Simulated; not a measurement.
# Work function of AlRu(110) against the slab's thickness (PBEsol, PAW set soft_1)

How thick must a slab of AlRu(110) be for a steady work function?

All values are computed: unnamed code, PBEsol, plane waves, PAW set soft_1, scalar-relativistic unless marked; slabs or sheets with vacuum, the vacuum level from the planar mean of the electrostatic potential. 1×1 cells on a fixed bulk lattice, outer layers relaxed.

```
atoms in the cell  thickness (Å)  work function (eV)
                8            6.3                4.77
               12              ?                   ?
               16           14.7                4.81
               20           18.9                4.80
```

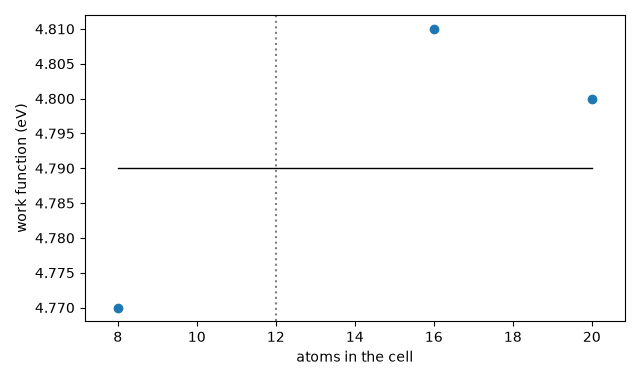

The shown rows (points), the fit (line) and the place of the withheld row (dotted).

**Fit.** The shown values lie within 0.02 eV of their mean, 4.79 eV, with no steady drift. The mean serves as the estimate. Confinement across the slab splits the bands into subbands, and the work function moves a little each time one crosses the Fermi level.

**The withheld row.** The prediction is the mean = 4.79 eV. The run gave thickness 10.5 Å, work function 4.80 eV. The miss in work function is +0.01 eV, within the scatter of the fitted rows.

The k-mesh adds scatter of its own.

Measured cost of this study's runs, whether or not they are used above (PBEsol, AlRu, cutoff 420 eV), on shared hosts:

| run | atoms | k-mesh | hardware | wall time |
| --- | --- | --- | --- | --- |
| relaxation of atoms | 8 | 10×8×1 | 4 threads of Arm Neoverse V1 | 22 s |
| SCF, states at listed k-points and DOS | 8 | 12×10×1 | 4 threads of Arm Neoverse V1 | 24 s |
| relaxation of atoms | 12 | 10×8×1 | 4 threads of Arm Neoverse V2 | 27 s |
| SCF, states at listed k-points and DOS | 12 | 12×10×1 | 4 threads of Arm Neoverse V2 | 29 s |
| relaxation of atoms | 16 | 10×8×1 | 4 threads of Arm Neoverse V2 | 52 s |
| SCF, states at listed k-points and DOS | 16 | 12×10×1 | 4 threads of Arm Neoverse V2 | 59 s |
| relaxation of atoms | 20 | 10×8×1 | 4 threads of Intel Xeon at 2.50GHz (Skylake/Cascade Lake) | 3 min |
| SCF, states at listed k-points and DOS | 20 | 12×10×1 | 4 threads of Intel Xeon at 2.50GHz (Skylake/Cascade Lake) | 2.8 min |

[Logs are printed without paths, hosts, clocks, repeated set-up lines and the standing remarks that a program may print on its own settings, such as how far it seeks lower states.]
